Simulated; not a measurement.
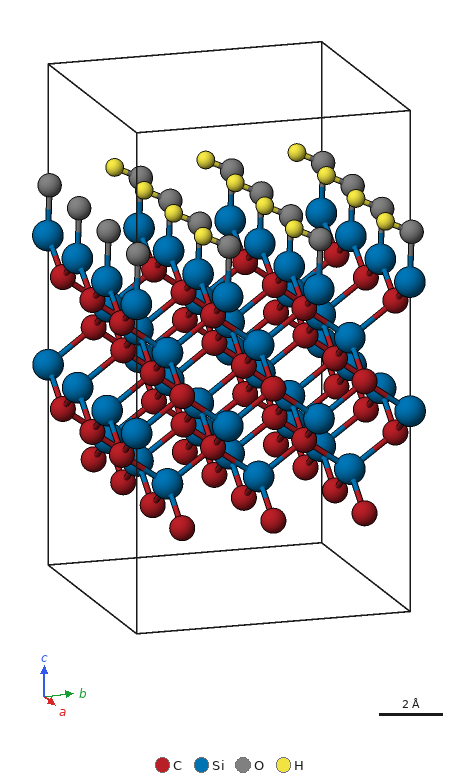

**Figure 1.** The structure (ball-and-stick view of the 3 × 3 repeat of the cell, with the vacuum cut short, seen slightly off an axis). An atom can appear more than once, as a periodic image.

Single-point calculation, with input and output: C4HOSi4 (part 1 of 3)

The run: single-point calculation of C4HOSi4 (slab, 10 atoms in the cell). Method and program: DFT, r2SCAN, plane waves, PAW, spin-polarised.

The structure derives from an entry of the Crystallography Open Database.

**The input**
```yaml
crystal:
  lattice:
    - [3.0806203186, 0.0, 0.0]
    - [0.0, 3.0806203186, 0.0]
    - [0.0, 0.0, 27.5041463114]
  atoms:
    - { symbol: C, position: [0.0, 0.5, 0.309044313] }
    - { symbol: Si, position: [0.5, 0.5, 0.3486442971] }
    - { symbol: C, position: [0.5, 0.0, 0.3882442813] }
    - { symbol: Si, position: [0.0, 0.0, 0.4278442655] }
    - { symbol: C, position: [6.99498e-05, 0.4999882978, 0.4684518804] }
    - { symbol: Si, position: [0.5000658832, 0.5000576287, 0.5072218534] }
    - { symbol: C, position: [0.5001773467, 0.0003287089, 0.547586535] }
    - { symbol: Si, position: [0.0001713063, -0.0026715291, 0.5838759445] }
    - { symbol: O, position: [0.0002146561, 0.0167316767, 0.6443543532], spin: 1.0 }
    - { symbol: H, position: [0.0022510128, -0.2707176623, 0.6596637593] }
kpoints:
  mp_grid: { grid: [9, 9, 1], shift: [0.5, 0.5, 0.0] }
hamiltonian:
  xc: r2scan
scf:
  occupations: { method: gaussian, width: 0.05 }
output:
  forces: true
  eigenvalues: true
magnetization:
  spin_polarized: true
efield:
  axis: 3
  dipole_correction: true
  ramp_width: 0.04
accuracy: low
```

Command:
```bash
dft run input.yaml --threads 4 --pin off --max-ram 10240MiB --backend cpu --events-out ev --progress --plain --runs-dir out
```

**Output**
```
settings of this run that can trade accuracy for cost: accuracy: low. Do not mix this run's numbers with those of runs without the same settings; the input reference describes each key
Engine: dft, x86_64-unknown-linux-gnu
Pseudopotentials: kind: paw
Pseudopotential: C, paw, valence charge 4, recommended cutoff 500 eV (meta_gga), C.paw
Pseudopotential: Si, paw, valence charge 4, recommended cutoff 500 eV (meta_gga), Si.paw
Pseudopotential: O, paw, valence charge 6, recommended cutoff 500 eV (meta_gga), O.paw
Pseudopotential: H, paw, valence charge 1, recommended cutoff 500 eV (meta_gga), H.paw
Functional definition: r2SCAN
  parameter k0 = 0.174
  parameter k1 = 0.065
  parameter a1 = 4.9479
  exchange = r2scan_x(k0 = k0, k1 = k1, a1 = a1)
  correlation = r2scan_c
Crystal: 10 atoms, lattice volume = 261.020 Å³
Basis set: ecut = 500 eV, 6669 PW (Γ), exchange–correlation on 72×72×648 points (27 copies of the dense FFT grid, shifted against one another)
Bands: 30, of which v1, the nominal top of the filled ones, is band 20 counted from 1 (19 counted from 0)
Symmetry: 1 space group operations
k-points: 41 of 81 (time reversal used)
Non-local potential: C, projectors of the file, l = 0: 2, l = 1: 2, l = 2: 1
Non-local potential: Si, projectors of the file, l = 0: 2, l = 1: 2, l = 2: 2
Non-local potential: O, projectors of the file, l = 0: 2, l = 1: 2, l = 2: 1
Non-local potential: H, projectors of the file, l = 0: 2, l = 1: 1
PAW form: soft (Blöchl's): semilocal exchange-correlation on the pseudo side does not see the compensation charge
PAW frozen core: C, regenerated for the run's functional (the file was generated under x = pbe(κ = 0.804, μ = 0.2195149727645171), c = pbe(β = 0.06672455060314922))
PAW frozen core: Si, regenerated for the run's functional (the file was generated under x = pbe(κ = 0.804, μ = 0.2195149727645171), c = pbe(β = 0.06672455060314922))
PAW frozen core: O, regenerated for the run's functional (the file was generated under x = pbe(κ = 0.804, μ = 0.2195149727645171), c = pbe(β = 0.06672455060314922))
PAW one-centre angular grid: C, 302 points (default); XC on 239 of its mesh's 2573 points in the sphere
PAW one-centre angular grid: Si, 302 points (default); XC on 160 Gauss nodes
PAW one-centre angular grid: O, 302 points (default); XC on 160 Gauss nodes
PAW one-centre angular grid: H, 302 points (default); XC on 160 Gauss nodes
Initial density: superposition of atomic densities (neutral atoms: chi_scale 0, normalization atom)
Starting moments: Σ|m| = 1 μB on 1 of 10 sites
Initial wavefunctions: pseudopotential atomic-orbital guess
Functional: x = r2scan, c = r2scan; τ floored in thin density (d = 2e-4 eV/Å³)
```

Time and hardware: the run behind this (10 atoms in its input) took 3.4 min of wall time on 4 threads of Intel Xeon at 2.5 GHz (Skylake/Cascade Lake), with a peak memory of 1.2 GiB. The host was shared, and the program was a development build.
